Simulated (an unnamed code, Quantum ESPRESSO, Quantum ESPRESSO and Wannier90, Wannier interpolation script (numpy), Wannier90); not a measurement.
**HfCo: intrinsic Hall effects**

Wanted: a Wannier model of HfCo with spin–orbit coupling, checked against the run, and its Hall response.

Calculated with Quantum ESPRESSO and Wannier90; PBE, plane waves, spinors with spin–orbit coupling; Wannier interpolation.

### Step 1. Starting point

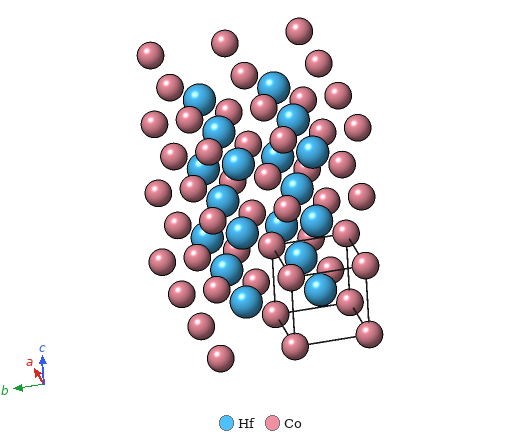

The starting structure, seen from a free direction (hafnium blue, cobalt pink). 3×2×3 cells are drawn. Some periodic images of atoms are drawn too.

The cell is taken from the Crystallography Open Database. 

### Step 2. Self-consistent run

Anomalous and spin Hall currents need spin–orbit coupling here, so the states are spinors from the start. The run fixes the density and the energy scale for the windows of the Wannier step. With the coupling on, the direction of the moments lowers the symmetry and decides which components may be finite.

Starting order: parallel moments, majority spin along (0.00, 0.00, 1.00).

The input, scf.in:

```
&control
  calculation = 'scf', prefix = 'w', outdir = './tmp', pseudo_dir = './pseudo'
/
&system
  ibrav = 0, nat = 2, ntyp = 2
  ecutwfc = 82
  occupations = 'smearing', smearing = 'fd', degauss = 0.003675
  nbnd = 55
  noncolin = .true., lspinorb = .true.
  starting_magnetization(2) = 0.176, angle1(2) = 0.0000, angle2(2) = 0.0000
/
&electrons
  conv_thr = 1e-09, mixing_beta = 0.7, mixing_mode = 'TF', electron_maxstep = 100
/
CELL_PARAMETERS angstrom
 3.16400000 0.00000000 0.00000000
 0.00000000 3.16400000 0.00000000
 0.00000000 0.00000000 3.16400000
ATOMIC_SPECIES
 Hf 1.0 Hf.upf
 Co 1.0 Co.upf
ATOMIC_POSITIONS crystal
 Hf 0.50000000 0.50000000 0.50000000
 Co 0.00000000 0.00000000 0.00000000
K_POINTS automatic
 7 7 7 0 0 0
```

Command:

```
> OMP_NUM_THREADS=1 mpirun -n 2 pw.x -nk 2 -in scf.in > scf.out
```

Log:

```text
[excerpt: banner, timings and solver notes left out]
Program PWSCF v.7.5 starts
     bravais-lattice index     =            0
     lattice parameter (alat)  =       5.9791  a.u.
     unit-cell volume          =     213.7500 (a.u.)^3
     number of atoms/cell      =            2
     number of atomic types    =            2
     number of electrons       =        29.00
     number of Kohn-Sham states=           55
     kinetic-energy cutoff     =      82.0000  Ry
     charge density cutoff     =     328.0000  Ry
     scf convergence threshold =      1.0E-09
     mixing beta               =       0.7000
     number of iterations used =            8  TF        mixing
     Exchange-correlation= PBE
                           (   1   4   3   4   0   0   0)
     Noncollinear calculation with spin-orbit
     celldm(1)=   5.979093  celldm(2)=   0.000000  celldm(3)=   0.000000
     celldm(4)=   0.000000  celldm(5)=   0.000000  celldm(6)=   0.000000
     crystal axes: (cart. coord. in units of alat)
               a(1) = (   1.000000   0.000000   0.000000 )
               a(2) = (   0.000000   1.000000   0.000000 )
               a(3) = (   0.000000   0.000000   1.000000 )
     reciprocal axes: (cart. coord. in units 2 pi/alat)
               b(1) = (  1.000000  0.000000  0.000000 )
               b(2) = (  0.000000  1.000000  0.000000 )
               b(3) = (  0.000000  0.000000  1.000000 )
     PseudoPot. # 1 for Hf read from file:
     ./pseudo/Hf.upf
     Pseudo is Norm-conserving + core correction, Zval = 12.0
     Generated using ONCVPSP code by D. R. Hamann
     PseudoPot. # 2 for Co read from file:
     ./pseudo/Co.upf
     Pseudo is Norm-conserving + core correction, Zval = 17.0
     Generated using ONCVPSP code by D. R. Hamann
     atomic species   valence    mass     pseudopotential
     Hf               12.00     1.00000     Hf( 1.00)
     Co               17.00     1.00000     Co( 1.00)
     16 Sym. Ops., with inversion, found
   Cartesian axes
     site n.     atom                  positions (alat units)
         1        Hf     tau(   1) = (   0.5000000   0.5000000   0.5000000  )
         2        Co     tau(   2) = (   0.0000000   0.0000000   0.0000000  )
     number of k points=    40  Fermi-Dirac smearing, width (Ry)=  0.0037
                       cart. coord. in units 2pi/alat
        k(    1) = (   0.0000000   0.0000000   0.0000000), wk =   0.0029155
        k(    2) = (   0.0000000   0.0000000   0.1428571), wk =   0.0058309
[... cut ...]
    15.3153  15.7532  16.2071  16.4989  16.7358  17.2133  17.4126  17.5945
    18.9884  19.1323  21.4366  21.5424  21.8091  21.8820  24.0388  24.0846
    26.3655  26.4030  26.8107  26.9555  30.3410  30.3793  31.0348  31.1259
    31.7158  31.7582  35.9439  35.9789  38.3796  38.5383  40.3688
          k = 0.2857 0.4286 0.2857 (  2686 PWs)   bands (ev):
   -78.4173 -77.5127 -44.6518 -44.6281 -42.7347 -42.4494 -41.1210 -40.6773
   -40.3894 -40.1616 -19.0603 -19.0497 -11.4994 -11.4742 -11.3524 -11.3516
    13.4020  13.5033  13.9910  14.1959  14.3332  14.6581  14.7723  14.8335
    14.9787  15.1397  15.1916  15.5070  16.3452  16.9543  17.3175  17.7145
    19.7443  19.7471  20.7100  20.8472  21.8171  21.8614  25.1390  25.1476
    25.6392  25.8138  28.9201  28.9240  29.1980  29.2169  30.7530  30.7733
    32.3542  32.3942  35.7549  35.8350  38.3059  38.3197  38.8829
          k = 0.4286 0.4286 0.2857 (  2666 PWs)   bands (ev):
   -78.4171 -77.5124 -44.6443 -44.6206 -42.7359 -42.4497 -41.1228 -40.6780
   -40.3892 -40.1634 -19.0833 -19.0722 -11.5476 -11.5092 -11.4040 -11.3917
    13.4256  13.6080  14.0773  14.3969  14.4483  14.5087  14.7728  14.8302
    15.1338  15.2777  15.4746  15.7943  16.1787  16.2994  17.1776  17.3361
    20.2525  20.3180  22.1841  22.2100  22.6425  22.6877  24.1468  24.3391
    25.1286  25.1413  26.9344  26.9484  30.1581  30.1678  31.1653  31.1912
    31.4949  31.5148  33.4930  33.5589  40.0829  40.1031  40.3458
     the Fermi energy is    17.1427 ev
!    total energy              =    -419.16157234 Ry
     estimated scf accuracy    <          3.5E-10 Ry
     smearing contrib. (-TS)   =      -0.00127376 Ry
     internal energy E=F+TS    =    -419.16029858 Ry
     The total energy is F=E-TS. E is the sum of the following terms:
     one-electron contribution =    -180.48566706 Ry
     hartree contribution      =     106.19541227 Ry
     xc contribution           =     -84.67346127 Ry
     ewald contribution        =    -260.19658251 Ry
     total magnetization       =    -0.00    -0.00     0.79 Bohr mag/cell
     absolute magnetization    =     1.06 Bohr mag/cell
     convergence has been achieved in  12 iterations
     XML data file, charge density, pseudopotentials, collected wavefunctions
     Called by init_run:
     Called by electrons:
     Called by c_bands:
     Called by *egterg:
     Called by h_psi:
                                        0.00s GPU  (     950 calls)
     General routines
     Parallel routines
=------------------------------------------------------------------------------=
   JOB DONE.
=------------------------------------------------------------------------------=
=------------------------------------------------------------------------------=
   JOB DONE.
=------------------------------------------------------------------------------=
```

The job ended after 98 s (2 MPI ranks of Arm Neoverse V2, shared host).

This step gave:

- Fermi energy: 17.14 eV
- magnetization: 0, 0, 0.79 μB
- absolute magnetization: 1.06 μB

Spin moment in the sphere by atom:

```
atom  x (μB)  y (μB)  z (μB)   size
 Hf1   0.000   0.000  -0.050  0.050
 Co2   0.000   0.000   0.920  0.920
```

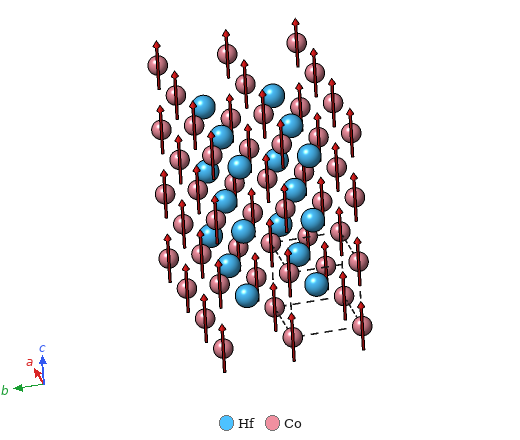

Spin moment in the sphere as arrows, the longest 0.920 μB. 3×2×3 cells are drawn. Some periodic images of atoms are drawn too.

The run ends ferromagnetic, in the typed pattern.

### Step 3. Reference path

A path that lies mostly off the mesh serves as the test of the interpolation.

The input, bands.in:

```
&control
  calculation = 'bands', prefix = 'w', outdir = './tmp', pseudo_dir = './pseudo', verbosity = 'low'
/
&system
  ibrav = 0, nat = 2, ntyp = 2
  ecutwfc = 82
  occupations = 'smearing', smearing = 'fd', degauss = 0.003675
  nbnd = 55
  noncolin = .true., lspinorb = .true.
  starting_magnetization(2) = 0.176, angle1(2) = 0.0000, angle2(2) = 0.0000
/
&electrons
  conv_thr = 1e-09, mixing_beta = 0.7, mixing_mode = 'TF', electron_maxstep = 100, diago_full_acc = .true.
/
CELL_PARAMETERS angstrom
 3.16400000 0.00000000 0.00000000
 0.00000000 3.16400000 0.00000000
 0.00000000 0.00000000 3.16400000
ATOMIC_SPECIES
 Hf 1.0 Hf.upf
 Co 1.0 Co.upf
ATOMIC_POSITIONS crystal
 Hf 0.50000000 0.50000000 0.50000000
 Co 0.00000000 0.00000000 0.00000000
K_POINTS crystal_b
6
 0.00000000 0.00000000 0.00000000 10
 0.00000000 0.50000000 0.00000000 10
 0.50000000 0.50000000 0.00000000 10
 0.00000000 0.00000000 0.00000000 10
 0.50000000 0.50000000 0.50000000 10
 0.00000000 0.50000000 0.00000000 10
```

Command:

```
> OMP_NUM_THREADS=1 mpirun -n 2 pw.x -nk 2 -in bands.in > bands.out
```

Log:

```text
[excerpt: banner, timings and solver notes left out]
[banner, memory and clock lines left out]
     bravais-lattice index     =            0
     lattice parameter (alat)  =       5.9791  a.u.
     unit-cell volume          =     213.7500 (a.u.)^3
     number of atoms/cell      =            2
     number of atomic types    =            2
     number of electrons       =        29.00
     number of Kohn-Sham states=           55
     kinetic-energy cutoff     =      82.0000  Ry
     charge density cutoff     =     328.0000  Ry
     Exchange-correlation= PBE
[...]
Error in routine cdiaghg (181):
     S matrix not positive definite
 %%%%%%%%%%%%%%%%%%%%%%%%%%%%%%%%%%%%%%%%%%%%%%%%%%%%%%%%%%%%%%%%%%%%%%%%%%%%%%
     stopping ...
MPI_ABORT was invoked on rank 0 in communicator MPI_COMM_WORLD
  Errorcode: 181
NOTE: invoking MPI_ABORT causes Open MPI to kill all MPI processes.
You may or may not see output from other processes, depending on
exactly when Open MPI kills them.
"abort". This may have caused other processes in the application to be
terminated by signals sent by prterun (as reported here).
"abort". This may have caused other processes in the application to be
terminated by signals sent by prterun (as reported here).
```

The job ended after 3.8 s (2 MPI ranks).

The run ended with an error.

### Step 4. States on the Wannier mesh

This interface needs every point of a uniform mesh, without symmetry, and many empty states for the outer window.

The input, nscf.in:

```
&control
  calculation = 'nscf', prefix = 'w', outdir = './tmp', pseudo_dir = './pseudo', verbosity = 'low'
/
&system
  ibrav = 0, nat = 2, ntyp = 2
  ecutwfc = 82
  occupations = 'smearing', smearing = 'fd', degauss = 0.003675
  nbnd = 90
  noncolin = .true., lspinorb = .true.
  starting_magnetization(2) = 0.176, angle1(2) = 0.0000, angle2(2) = 0.0000
  nosym = .true., noinv = .true.
/
&electrons
  conv_thr = 1e-09, mixing_beta = 0.7, mixing_mode = 'TF', electron_maxstep = 100, diago_full_acc = .true.
/
CELL_PARAMETERS angstrom
 3.16400000 0.00000000 0.00000000
 0.00000000 3.16400000 0.00000000
 0.00000000 0.00000000 3.16400000
ATOMIC_SPECIES
 Hf 1.0 Hf.upf
 Co 1.0 Co.upf
ATOMIC_POSITIONS crystal
 Hf 0.50000000 0.50000000 0.50000000
 Co 0.00000000 0.00000000 0.00000000
K_POINTS crystal
64
 0.0000000000 0.0000000000 0.0000000000 0.01562500
 0.0000000000 0.0000000000 0.2500000000 0.01562500
 0.0000000000 0.0000000000 0.5000000000 0.01562500
 ... (the rest of the uniform mesh)
```

Command:

```
> OMP_NUM_THREADS=1 mpirun -n 2 pw.x -nk 2 -in nscf.in > nscf.out
```

Log:

```text
[excerpt: banner, timings and solver notes left out]
[banner, memory and clock lines left out]
     bravais-lattice index     =            0
     lattice parameter (alat)  =       5.9791  a.u.
     unit-cell volume          =     213.7500 (a.u.)^3
     number of atoms/cell      =            2
     number of atomic types    =            2
     number of electrons       =        29.00
     number of Kohn-Sham states=           90
     kinetic-energy cutoff     =      82.0000  Ry
     charge density cutoff     =     328.0000  Ry
[...]
39.0849  39.1435  44.0073  44.0372  44.1036  44.1345  44.8183  44.8880
    46.2163  46.2511  46.5307  46.5644  46.9814  47.0029  48.6928  48.7344
    52.5482  52.5567  52.5856  52.5942  56.1580  56.2065  56.3242  56.3743
    58.6541  58.7416  59.1122  59.1206  59.2746  59.2874  61.0439  61.0833
    62.0417  62.0671
     the Fermi energy is    17.1411 ev
     (compare with:    17.1427 eV, computed in scf)
     XML data file, pseudopotentials, collected wavefunctions
                                        0.00s GPU  (    1196 calls)
                                        0.00s GPU  (    1196 calls)
```

The job ended after 3.4 min (2 MPI ranks).

### Step 5. Overlaps, projections and spin matrices

Overlaps between neighbouring points give spreads and the position operator; the spin matrices serve the spin current.

The input, pw2wan.in:

```
&inputpp
  outdir = './tmp', prefix = 'w', seedname = 'w'
  write_mmn = .true., write_amn = .true., write_spn = .true., spn_formatted = .true.
/
```

Command:

```
> OMP_NUM_THREADS=1 mpirun -n 2 pw2wannier90.x -in pw2wan.in > pw2wannier90.out
```

Log:

```text
[excerpt: banner, timings and solver notes left out]
[banner, memory and clock lines left out]
     Reading nscf_save data
     ./tmp/w.save/
     IMPORTANT: XC functional enforced from input :
     Exchange-correlation= PBE
                           (   1   4   3   4   0   0   0)
     Any further DFT definition will be discarded
     Please, verify this is what you really want
     Reading collected, re-writing distributed wavefunctions
      Spin CASE ( non-collinear )
  Wannier mode is: standalone
  -----------------
  *** Reading nnkp
  -----------------
[...]
0.500000    0.500000    0.500000  1  1  1    1.000000
[... cut ...]
  *** Compute  A projections
  Number of local k points =       64
  AMN calculated
  ---------------
  *** Compute  M
  ---------------
  Number of local k points =       64
  MMN calculated
  ------------------
  *** Compute  Spin
  ------------------
  Number of local k points =       64
  SPIN calculated
  *** Orbital terms are not computed
  *** SHC terms are not computed
  ----------------
  *** Write bands
  ----------------
  *** Plot info is not printed
  *** Parity info is not printed
  ------------
  *** Stop pp
  ------------
     Internal routines:
     Internal routines:
```

The job ended after 40 s (2 MPI ranks).

### Step 6. Wannier90

The subspace is chosen for smoothness across the zone with the frozen states kept; with no localisation steps the functions are the projections of the trial orbitals on that subspace.

The input, w.win:

```
num_wann = 36
num_bands = 74
exclude_bands = 1-16
dis_win_max = 58.45
dis_froz_max = 20.14
dis_num_iter = 100
dis_conv_tol = 1e-7
dis_mix_ratio = 0.8
num_iter = 0
conv_tol = 1e-6
conv_window = 4
num_print_cycles = 50
guiding_centres = true
spinors = true
spn_formatted = true
write_u_matrices = true
begin projections
f=0.500000,0.500000,0.500000:s;p;d
f=0.000000,0.000000,0.000000:s;p;d
end projections
begin unit_cell_cart
ang
 3.16400000 0.00000000 0.00000000
 0.00000000 3.16400000 0.00000000
 0.00000000 0.00000000 3.16400000
end unit_cell_cart
begin atoms_frac
Hf 0.50000000 0.50000000 0.50000000
Co 0.00000000 0.00000000 0.00000000
end atoms_frac
mp_grid = 4 4 4
begin kpoints
 0.0000000000 0.0000000000 0.0000000000
 0.0000000000 0.0000000000 0.2500000000
 0.0000000000 0.0000000000 0.5000000000
 ... (the rest of the uniform mesh)
end kpoints
```

Command:

```
> OMP_NUM_THREADS=1 mpirun -n 2 wannier90.x w > wannier90.out
```

Log:

```text
[excerpt: banners, tables of k-points and intermediate centres left out]
                                    SYSTEM
                                    ------
                              Lattice Vectors (Ang)
                    a_1     3.164000   0.000000   0.000000
                    a_2     0.000000   3.164000   0.000000
                    a_3     0.000000   0.000000   3.164000
                   Unit Cell Volume:      31.67447  (Ang^3)
                        Reciprocal-Space Vectors (Ang^-1)
                    b_1     1.985836   0.000000   0.000000
                    b_2     0.000000   1.985836   0.000000
                    b_3     0.000000   0.000000   1.985836
 *----------------------------------------------------------------------------*
 |   Site       Fractional Coordinate          Cartesian Coordinate (Ang)     |
 +----------------------------------------------------------------------------+
 | hf   1   0.50000   0.50000   0.50000   |    1.58200   1.58200   1.58200    |
 | co   1   0.00000   0.00000   0.00000   |    0.00000   0.00000   0.00000    |
 *----------------------------------------------------------------------------*
                                ------------
                                K-POINT GRID
                                ------------
             Grid size =  4 x  4 x  4      Total points =   64
 *---------------------------------- MAIN ------------------------------------*
 |  Number of Wannier Functions               :                36             |
 |  Number of Objective Wannier Functions     :                36             |
 |  Number of input Bloch states              :                74             |
[... cut ...]
  WF centre and spread    4  (  1.582000,  1.582000,  1.582000 )     2.39308343
  WF centre and spread    5  (  1.582000,  1.582000,  1.582000 )     2.40098264
  WF centre and spread    6  (  1.582000,  1.582000,  1.582000 )     2.39307585
  WF centre and spread    7  (  1.582000,  1.582000,  1.582000 )     2.40098264
  WF centre and spread    8  (  1.582000,  1.582000,  1.582000 )     2.39307585
  WF centre and spread    9  (  1.582000,  1.582000,  1.582000 )     1.27735079
  WF centre and spread   10  (  1.582000,  1.582000,  1.582000 )     1.27626429
  WF centre and spread   11  (  1.582000,  1.582000,  1.582000 )     1.19893232
  WF centre and spread   12  (  1.582000,  1.582000,  1.582000 )     1.19383117
  WF centre and spread   13  (  1.582000,  1.582000,  1.582000 )     1.19893231
  WF centre and spread   14  (  1.582000,  1.582000,  1.582000 )     1.19383117
  WF centre and spread   15  (  1.582000,  1.582000,  1.582000 )     1.27692233
  WF centre and spread   16  (  1.582000,  1.582000,  1.582000 )     1.27628627
  WF centre and spread   17  (  1.582000,  1.582000,  1.582000 )     1.19955728
  WF centre and spread   18  (  1.582000,  1.582000,  1.582000 )     1.19373865
  WF centre and spread   19  ( -0.000000, -0.000000, -0.000000 )     1.62517122
  WF centre and spread   20  (  0.000000, -0.000000, -0.000000 )     1.65415204
  WF centre and spread   21  ( -0.000000,  0.000000,  0.000000 )     1.66055501
  WF centre and spread   22  ( -0.000000, -0.000000,  0.000000 )     1.67949549
  WF centre and spread   23  (  0.000000, -0.000000, -0.000000 )     1.65712251
  WF centre and spread   24  (  0.000000,  0.000000,  0.000000 )     1.67950424
  WF centre and spread   25  ( -0.000000,  0.000000, -0.000000 )     1.65712251
  WF centre and spread   26  (  0.000000,  0.000000, -0.000000 )     1.67950424
  WF centre and spread   27  (  0.000000, -0.000000,  0.000000 )     0.51895875
  WF centre and spread   28  (  0.000000,  0.000000,  0.000000 )     0.54567921
  WF centre and spread   29  (  0.000000,  0.000000,  0.000000 )     0.59265640
  WF centre and spread   30  ( -0.000000,  0.000000,  0.000000 )     0.59616910
  WF centre and spread   31  (  0.000000,  0.000000,  0.000000 )     0.59265640
  WF centre and spread   32  (  0.000000, -0.000000, -0.000000 )     0.59616910
  WF centre and spread   33  (  0.000000,  0.000000,  0.000000 )     0.51919462
  WF centre and spread   34  (  0.000000,  0.000000,  0.000000 )     0.54568252
  WF centre and spread   35  (  0.000000, -0.000000,  0.000000 )     0.59246098
  WF centre and spread   36  (  0.000000,  0.000000,  0.000000 )     0.59618370
  Sum of centres and spreads ( 28.476000, 28.476000, 28.476000 )    50.24965102
         Spreads (Ang^2)       Omega I      =    28.518955845
        ================       Omega D      =     0.000706564
                               Omega OD     =    21.729988609
    Final Spread (Ang^2)       Omega Total  =    50.249651018
 Writing checkpoint file w.chk... done
 *---------------------------------------------------------------------------*
 |                               PLOTTING                                    |
 *---------------------------------------------------------------------------*
 *===========================================================================*
 *===========================================================================*
 All done: wannier90 exiting
```

Read from the output:

| Quantity | Value |
| --- | --- |
| gauge-invariant spread | 28.52 Å² |
| diagonal spread | 7.07e-4 Å² |
| off-diagonal spread | 21.73 Å² |
| total spread | 50.25 Å² |

(Part 1 of 2 ends here.)

[Logs and program files are shortened in this print: banners, set-up blocks, solver, clock and traceback lines can be left out without a mark of their own.]

[Logs are printed without paths, hosts, clocks, repeated set-up lines and the standing remarks that a program may print on its own settings, such as how far it seeks lower states.]

[Hosts, paths, dates, database ids (printed as entryN), source tags and the programs' standing remarks are cut or masked in the printed files.]

[Where a cell is said to come from a database of computed structures, the database is the Materials Project.]

[Lattice constants of own cells that a recipe calls measured were typed without a cited source.]
